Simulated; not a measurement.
# Ga2P (doublet): PBE, r2SCAN, B97M-V, PBE0, B3LYP, wB97M-V, B2PLYP, RPA-PBE over vertical spin and charge gaps and displaced geometries, cc-pVDZ, part 2 of 3

Gaussian basis; cc-pVDZ, all electrons in the functionals, frozen cores in the correlation of double hybrids and RPA. Earlier steps stand in the parts before.

## (12) PBE0, charge 0, quartet

Contents of in.yaml:

```yaml
crystal:
  periodic: [false, false, false]
  atoms:
    - {symbol: Ga, position_ang: [0.000000, 0.000000, 2.385600]}
    - {symbol: P, position_ang: [0.000000, 0.000000, 0.000000]}
    - {symbol: Ga, position_ang: [0.000000, 0.000000, -2.385600]}
basis:
  gaussian: {orbitals: cc-pVDZ}
magnetization: {spin_polarized: true, initial_magnetization: 3}
hamiltonian: {xc: {name: PBE0}}
output: {orbitals: {seedname: orbitals}}
```

On the command line:

```sh
dft run in.yaml --threads 1 --pin off --events-out ev --progress --plain --max-ram 2393MiB
```

The program printed, cut to the lines that bear on the results:

```text
Functional definition: PBE0
  name "PBE0"
  cite "Adamo & Barone, J. Chem. Phys. 110, 6158 (1999) doi:10.1063/1.478522"
  cite "Perdew, Burke & Ernzerhof, Phys. Rev. Lett. 77, 3865 (1996) doi:10.1103/PhysRevLett.77.3865"
  parent pbe
[...]
840 factors; integrals over basis functions are off by at most 5.8e-4 eV
[...]
mean field -114023.18778004 eV, -4190.2748632237 hartree, gradient 4.5e-6 eV, S^2 3.759562; 10 other end points of the search recorded, 0 dependent functions left out
reference -114023.18780597 eV, -4190.2748641769 hartree; 40, 37 occupied and 32, 35 virtual orbitals, 840 factors
Total energy: -114023.18780597 eV, -4190.2748641769 hartree
```

Run time: 39 s. Hardware: 1 thread of Arm Neoverse V1, shared host; peak memory 0.27 GiB.

From the report: ⟨S²⟩ of the determinant 3.760 (pure quartet: 3.75).

From charge 0, doublet: +45.6 kcal/mol.

The fields below are evaluated on a grid from the run's orbitals.

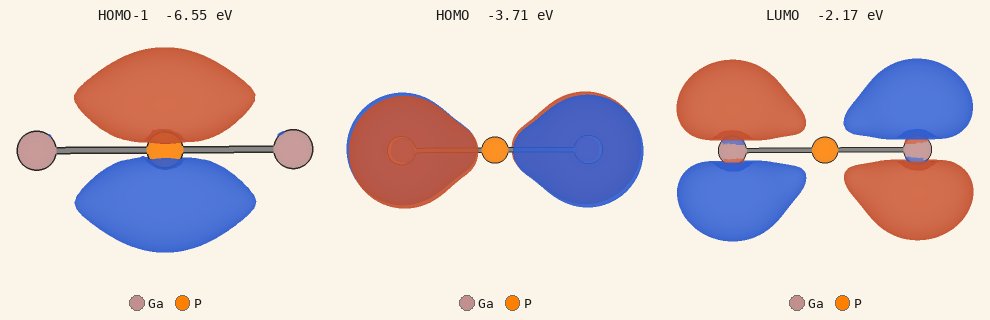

Frontier orbitals at PBE0/cc-pVDZ (alpha spin); each surface holds 70 % of the orbital's density, blue and red mark the sign.

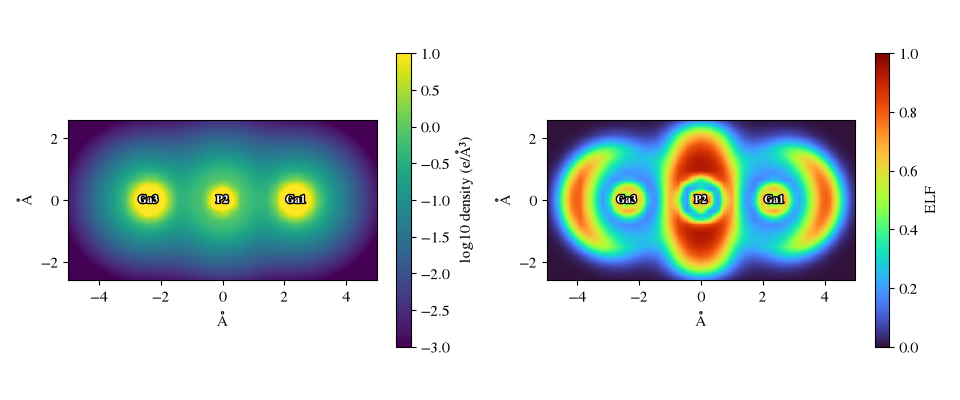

Density (left) and ELF (right) in a plane through or near 3 of the atoms.

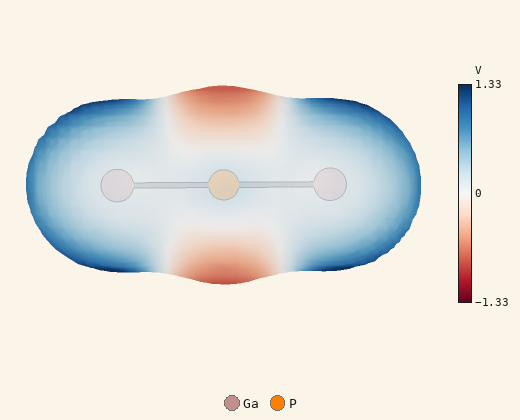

The potential that a unit positive charge feels on the 0.002 e/bohr³ surface, from -0.78 V near P2 to 1.33 V near Ga3.

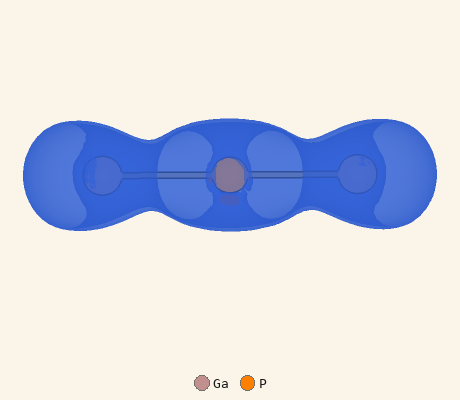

Spin density at ±0.03 e/Å³ (alpha excess blue, beta excess red).

## (13) PBE0, charge 1, triplet

in.yaml: that of step 12 with these lines changed.

```diff
@@ -8,3 +8,4 @@
   gaussian: {orbitals: cc-pVDZ}
-magnetization: {spin_polarized: true, initial_magnetization: 3}
+total_charge: 1
+magnetization: {spin_polarized: true, initial_magnetization: 2}
 hamiltonian: {xc: {name: PBE0}}
```

The command is unchanged.

The program printed, cut to the lines that bear on the results:

```text
Functional definition: PBE0
  name "PBE0"
  cite "Adamo & Barone, J. Chem. Phys. 110, 6158 (1999) doi:10.1063/1.478522"
  cite "Perdew, Burke & Ernzerhof, Phys. Rev. Lett. 77, 3865 (1996) doi:10.1103/PhysRevLett.77.3865"
  parent pbe
[...]
840 factors; integrals over basis functions are off by at most 5.8e-4 eV
[...]
mean field -114017.88678746 eV, -4190.0800553397 hartree, gradient 2.4e-6 eV, S^2 2.012391; 5 other end points of the search recorded, 0 dependent functions left out
reference -114017.88681611 eV, -4190.0800563926 hartree; 39, 37 occupied and 33, 35 virtual orbitals, 840 factors
Total energy: -114017.88681611 eV, -4190.0800563926 hartree
```

Wall time 19 s (1 thread of Arm Neoverse V1, shared host); peak memory 0.28 GiB.

From the report: ⟨S²⟩ of the determinant 2.012 (pure triplet: 2.00).

From charge 0, doublet: +167.9 kcal/mol.

## (14) PBE0, displaced geometry v2

Contents of in.yaml:

```yaml
crystal:
  periodic: [false, false, false]
  atoms:
    - {symbol: Ga, position_ang: [0.084376, 0.005225, 2.380598]}
    - {symbol: P, position_ang: [-0.080498, 0.013599, 0.006591]}
    - {symbol: Ga, position_ang: [-0.003878, -0.018825, -2.387189]}
basis:
  gaussian: {orbitals: cc-pVDZ}
magnetization: {spin_polarized: true, initial_magnetization: 1}
hamiltonian: {xc: {name: PBE0}}
output: {orbitals: {seedname: orbitals}}
```

Launched as before.

The program printed, cut to the lines that bear on the results:

```text
Functional definition: PBE0
  name "PBE0"
  cite "Adamo & Barone, J. Chem. Phys. 110, 6158 (1999) doi:10.1063/1.478522"
  cite "Perdew, Burke & Ernzerhof, Phys. Rev. Lett. 77, 3865 (1996) doi:10.1103/PhysRevLett.77.3865"
  parent pbe
[...]
840 factors; integrals over basis functions are off by at most 5.9e-4 eV
[...]
mean field -114025.16891078 eV, -4190.3476684358 hartree, gradient 1.6e-6 eV, S^2 0.755763; 6 other end points of the search recorded, 0 dependent functions left out
reference -114025.16893604 eV, -4190.3476693642 hartree; 39, 38 occupied and 33, 34 virtual orbitals, 840 factors
Total energy: -114025.16893604 eV, -4190.3476693642 hartree
```

Run time: 65 s. Hardware: 1 thread of Arm Neoverse V1, shared host; peak memory 0.38 GiB.

From the report: ⟨S²⟩ of the determinant 0.756 (pure doublet: 0.75).

From charge 0, doublet: 0.0 kcal/mol.

Orbitals, density, ELF and potential are computed afterwards from the orbital file.

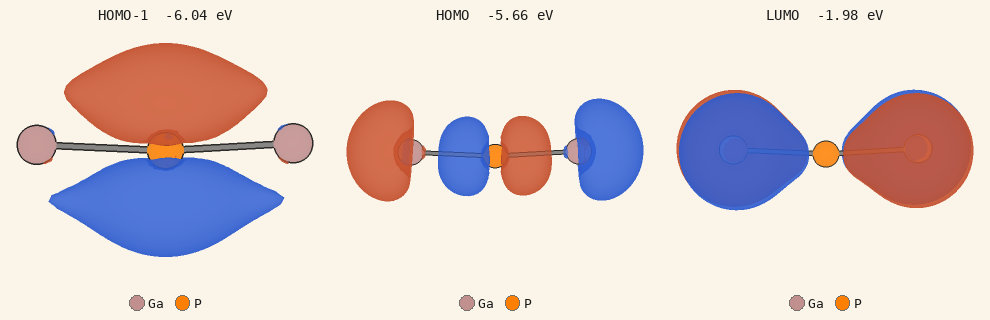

Frontier orbitals at PBE0/cc-pVDZ (alpha spin); each surface holds 70 % of the orbital's density, blue and red mark the sign.

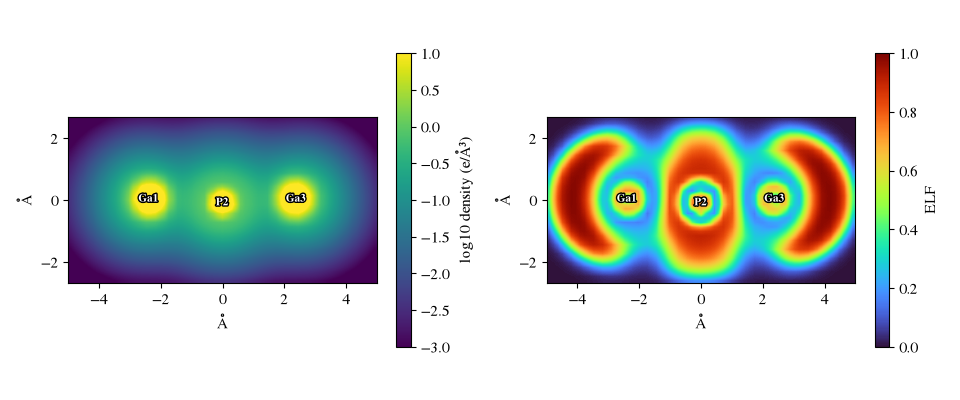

Density (left) and ELF (right) in a plane through or near 3 of the atoms.

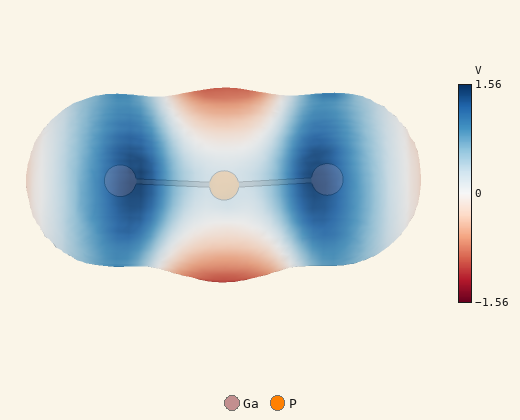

Electrostatic potential on the surface of density 0.002 e/bohr³; red is low, blue high. It runs from -0.95 V near P2 to 1.56 V near Ga3.

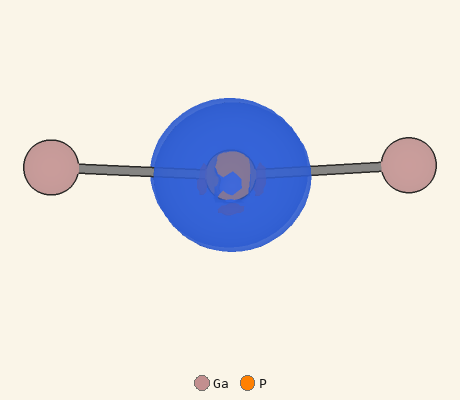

Spin density at ±0.04 e/Å³ (alpha excess blue, beta excess red).

## (15) B3LYP, charge 0, doublet

Contents of in.yaml:

```yaml
crystal:
  periodic: [false, false, false]
  atoms:
    - {symbol: Ga, position_ang: [0.000000, 0.000000, 2.385600]}
    - {symbol: P, position_ang: [0.000000, 0.000000, 0.000000]}
    - {symbol: Ga, position_ang: [0.000000, 0.000000, -2.385600]}
basis:
  gaussian: {orbitals: cc-pVDZ}
magnetization: {spin_polarized: true, initial_magnetization: 1}
hamiltonian: {xc: {name: B3LYP}}
```

The command is unchanged.

The program printed, cut to the lines that bear on the results:

```text
Functional definition: B3LYP
  name "B3LYP"
  cite "Stephens, Devlin, Chabalowski & Frisch, J. Phys. Chem. 98, 11623 (1994) doi:10.1021/j100096a001"
  cite "Becke, Phys. Rev. A 38, 3098 (1988) doi:10.1103/PhysRevA.38.3098"
  cite "Lee, Yang & Parr, Phys. Rev. B 37, 785 (1988) doi:10.1103/PhysRevB.37.785"
  cite "Vosko, Wilk & Nusair, Can. J. Phys. 58, 1200 (1980) doi:10.1139/p80-159"
[...]
840 factors; integrals over basis functions are off by at most 5.8e-4 eV
[...]
mean field -114045.78906527 eV, -4191.1054451363 hartree, gradient 1.9e-6 eV, S^2 0.754425; 7 other end points of the search recorded, 0 dependent functions left out
reference -114045.78927689 eV, -4191.1054529134 hartree; 39, 38 occupied and 33, 34 virtual orbitals, 840 factors
Total energy: -114045.78927689 eV, -4191.1054529134 hartree
```

Wall time 33 s (1 thread of Arm Neoverse V1, shared host); peak memory 0.27 GiB.

From the report: ⟨S²⟩ of the determinant 0.754 (pure doublet: 0.75).

## (16) B3LYP, charge 0, quartet

in.yaml: that of step 15 with these lines changed.

```diff
@@ -8,3 +8,3 @@
   gaussian: {orbitals: cc-pVDZ}
-magnetization: {spin_polarized: true, initial_magnetization: 1}
+magnetization: {spin_polarized: true, initial_magnetization: 3}
 hamiltonian: {xc: {name: B3LYP}}
```

Launched as before.

The program printed, cut to the lines that bear on the results:

```text
Functional definition: B3LYP
  name "B3LYP"
  cite "Stephens, Devlin, Chabalowski & Frisch, J. Phys. Chem. 98, 11623 (1994) doi:10.1021/j100096a001"
  cite "Becke, Phys. Rev. A 38, 3098 (1988) doi:10.1103/PhysRevA.38.3098"
  cite "Lee, Yang & Parr, Phys. Rev. B 37, 785 (1988) doi:10.1103/PhysRevB.37.785"
  cite "Vosko, Wilk & Nusair, Can. J. Phys. 58, 1200 (1980) doi:10.1139/p80-159"
[...]
840 factors; integrals over basis functions are off by at most 5.8e-4 eV
[...]
mean field -114043.73899328 eV, -4191.0301063804 hartree, gradient 3.5e-6 eV, S^2 3.756358; 13 other end points of the search recorded, 0 dependent functions left out
reference -114043.73919342 eV, -4191.0301137353 hartree; 40, 37 occupied and 32, 35 virtual orbitals, 840 factors
Total energy: -114043.73919342 eV, -4191.0301137353 hartree
```

Wall time 44 s (1 thread of Arm Neoverse V1, shared host); peak memory 0.3 GiB.

From the report: ⟨S²⟩ of the determinant 3.756 (pure quartet: 3.75).

From charge 0, doublet: +47.3 kcal/mol.

## (17) B3LYP, charge 1, triplet

in.yaml: that of step 16 with these lines changed.

```diff
@@ -8,3 +8,4 @@
   gaussian: {orbitals: cc-pVDZ}
-magnetization: {spin_polarized: true, initial_magnetization: 3}
+total_charge: 1
+magnetization: {spin_polarized: true, initial_magnetization: 2}
 hamiltonian: {xc: {name: B3LYP}}
```

The command is unchanged.

The program printed, cut to the lines that bear on the results:

```text
Functional definition: B3LYP
  name "B3LYP"
  cite "Stephens, Devlin, Chabalowski & Frisch, J. Phys. Chem. 98, 11623 (1994) doi:10.1021/j100096a001"
  cite "Becke, Phys. Rev. A 38, 3098 (1988) doi:10.1103/PhysRevA.38.3098"
  cite "Lee, Yang & Parr, Phys. Rev. B 37, 785 (1988) doi:10.1103/PhysRevB.37.785"
  cite "Vosko, Wilk & Nusair, Can. J. Phys. 58, 1200 (1980) doi:10.1139/p80-159"
[...]
840 factors; integrals over basis functions are off by at most 5.8e-4 eV
[...]
mean field -114038.47560279 eV, -4190.8366803477 hartree, gradient 1.2e-6 eV, S^2 2.008363; 6 other end points of the search recorded, 0 dependent functions left out
reference -114038.47582759 eV, -4190.8366886089 hartree; 39, 37 occupied and 33, 35 virtual orbitals, 840 factors
Total energy: -114038.47582759 eV, -4190.8366886089 hartree
```

Wall time 33 s (1 thread of Arm Neoverse V1, shared host); peak memory 0.28 GiB.

From the report: ⟨S²⟩ of the determinant 2.008 (pure triplet: 2.00).

From charge 0, doublet: +168.7 kcal/mol.

## (18) B3LYP, displaced geometry v2

Contents of in.yaml:

```yaml
crystal:
  periodic: [false, false, false]
  atoms:
    - {symbol: Ga, position_ang: [0.084376, 0.005225, 2.380598]}
    - {symbol: P, position_ang: [-0.080498, 0.013599, 0.006591]}
    - {symbol: Ga, position_ang: [-0.003878, -0.018825, -2.387189]}
basis:
  gaussian: {orbitals: cc-pVDZ}
magnetization: {spin_polarized: true, initial_magnetization: 1}
hamiltonian: {xc: {name: B3LYP}}
```

The command is unchanged.

The program printed, cut to the lines that bear on the results:

```text
Functional definition: B3LYP
  name "B3LYP"
  cite "Stephens, Devlin, Chabalowski & Frisch, J. Phys. Chem. 98, 11623 (1994) doi:10.1021/j100096a001"
  cite "Becke, Phys. Rev. A 38, 3098 (1988) doi:10.1103/PhysRevA.38.3098"
  cite "Lee, Yang & Parr, Phys. Rev. B 37, 785 (1988) doi:10.1103/PhysRevB.37.785"
  cite "Vosko, Wilk & Nusair, Can. J. Phys. 58, 1200 (1980) doi:10.1139/p80-159"
[...]
840 factors; integrals over basis functions are off by at most 5.9e-4 eV
[...]
mean field -114045.79129382 eV, -4191.1055270341 hartree, gradient 3.2e-6 eV, S^2 0.754426; 6 other end points of the search recorded, 0 dependent functions left out
reference -114045.79150603 eV, -4191.1055348328 hartree; 39, 38 occupied and 33, 34 virtual orbitals, 840 factors
Total energy: -114045.79150603 eV, -4191.1055348328 hartree
```

Wall time 75 s (1 thread of Arm Neoverse V1, shared host); peak memory 0.38 GiB.

From the report: ⟨S²⟩ of the determinant 0.754 (pure doublet: 0.75).

From charge 0, doublet: -0.1 kcal/mol.

## (19) wB97M-V, charge 0, doublet

Contents of in.yaml:

```yaml
crystal:
  periodic: [false, false, false]
  atoms:
    - {symbol: Ga, position_ang: [0.000000, 0.000000, 2.385600]}
    - {symbol: P, position_ang: [0.000000, 0.000000, 0.000000]}
    - {symbol: Ga, position_ang: [0.000000, 0.000000, -2.385600]}
basis:
  gaussian: {orbitals: cc-pVDZ}
magnetization: {spin_polarized: true, initial_magnetization: 1}
hamiltonian: {xc: {name: wB97M-V}}
output: {forces: true, orbitals: {seedname: orbitals}}
```

Same command.

The program printed:

```text
Functional definition: wB97M-V
  name "wB97M-V"
  cite "Mardirossian & Head-Gordon, J. Chem. Phys. 144, 214110 (2016) doi:10.1063/1.4952647"
  cite "Becke, J. Chem. Phys. 107, 8554 (1997) doi:10.1063/1.475007"
  cite "Vydrov & Van Voorhis, J. Chem. Phys. 133, 244103 (2010) doi:10.1063/1.3521275"
  # Of w^i u^j: cxij and so on, Table III.
  parameter omega = 0.3/bohr
  parameter cx = 0.15
  parameter cx01 = 1.007
  parameter cx10 = 0.259
  parameter css00 = 0.443
  parameter css04 = -1.437
  parameter css10 = -4.535
  parameter css20 = -3.390
  parameter css43 = 4.278
  parameter cos00 = 1.000
  parameter cos10 = 1.358
  parameter cos20 = 2.924
  parameter cos21 = -8.812
  parameter cos60 = -1.390
  parameter cos61 = 9.142
  parameter b = 6.0
  parameter c = 0.01
  gx(w, u) = 1 - cx + cx01*u + cx10*w
  gss(w, u) = css00 + css04*u^4 + css10*w + css20*w^2 + css43*w^4*u^3
  gos(w, u) = cos00 + cos10*w + (cos20 + cos21*u)*w^2 + (cos60 + cos61*u)*w^6
  exchange = spin_sum(e_x_unif_sr(omega)*gx(b97_w, b97_u_x)) + cx*exact_x_sr(omega) + exact_x_lr(omega)
  correlation = spin_sum(e_c_pw_mod_same_spin*gss(b97_w, b97_u_same))
      + integral(e_c_pw_mod_opposite_spin*gos(b97_w_opposite, b97_u_opposite)) + vv10(b, c)
840 factors; integrals over basis functions are off by at most 5.8e-4 eV
215 factors; integrals over basis functions are off by at most 8.8e-6 eV
mean field evaluation 1: about -114033.0008 eV, gradient 1.8e1 eV
mean field evaluation 2: about -114032.3304 eV, gradient 2.1e1 eV
mean field evaluation 4: about -114035.9390 eV, gradient 3.0e-1 eV
mean field evaluation 8: about -114035.9479 eV, gradient 3.1e-2 eV
mean field evaluation 16: about -114035.9479 eV, gradient 7.2e-5 eV
mean field evaluation 32: about -114036.3347 eV, gradient 7.5e-2 eV
mean field -114036.33484103 eV, -4190.7580088038 hartree, gradient 7.7e-6 eV, S^2 0.753188; 4 other end points of the search recorded, 0 dependent functions left out
the calculation of the forces begins
reference -114036.33488078 eV, -4190.7580102646 hartree; 39, 38 occupied and 33, 34 virtual orbitals, 840 factors
Total energy: -114036.33488078 eV, -4190.7580102646 hartree
Atom 0 at     0.000000     0.000000     2.385600 Å, force     0.000000    -0.000000    -0.041196 eV/Å
Atom 1 at     0.000000     0.000000     0.000000 Å, force    -0.000000     0.000000     0.000000 eV/Å
Atom 2 at     0.000000     0.000000    -2.385600 Å, force    -0.000000     0.000000     0.041196 eV/Å
Dipole moment:    -0.000000     0.000000     0.000000 e Å
```

Wall time 86 s (1 thread of Arm Neoverse V1, shared host); peak memory 0.41 GiB.

From the report: ⟨S²⟩ of the determinant 0.753 (pure doublet: 0.75).

## (20) wB97M-V, charge 0, quartet

in.yaml: that of step 19 with these lines changed.

```diff
@@ -8,4 +8,4 @@
   gaussian: {orbitals: cc-pVDZ}
-magnetization: {spin_polarized: true, initial_magnetization: 1}
+magnetization: {spin_polarized: true, initial_magnetization: 3}
 hamiltonian: {xc: {name: wB97M-V}}
-output: {forces: true, orbitals: {seedname: orbitals}}
+output: {orbitals: {seedname: orbitals}}
```

Launched as before.

The program printed, cut to the lines that bear on the results:

```text
Functional definition: wB97M-V
  name "wB97M-V"
  cite "Mardirossian & Head-Gordon, J. Chem. Phys. 144, 214110 (2016) doi:10.1063/1.4952647"
  cite "Becke, J. Chem. Phys. 107, 8554 (1997) doi:10.1063/1.475007"
  cite "Vydrov & Van Voorhis, J. Chem. Phys. 133, 244103 (2010) doi:10.1063/1.3521275"
  # Of w^i u^j: cxij and so on, Table III.
[...]
  gx(w, u) = 1 - cx + cx01*u + cx10*w
[...]
840 factors; integrals over basis functions are off by at most 5.8e-4 eV
215 factors; integrals over basis functions are off by at most 8.8e-6 eV
[...]
mean field -114033.99261742 eV, -4190.6719336738 hartree, gradient 7.5e-7 eV, S^2 3.767033; 3 other end points of the search recorded, 0 dependent functions left out
reference -114033.99265422 eV, -4190.6719350263 hartree; 40, 37 occupied and 32, 35 virtual orbitals, 840 factors
Total energy: -114033.99265422 eV, -4190.6719350263 hartree
```

It took 52 s on 1 thread of Arm Neoverse V1, shared host; peak memory 0.44 GiB.

From the report: ⟨S²⟩ of the determinant 3.767 (pure quartet: 3.75).

From charge 0, doublet: +54.0 kcal/mol.

[end of part 2 of 3]
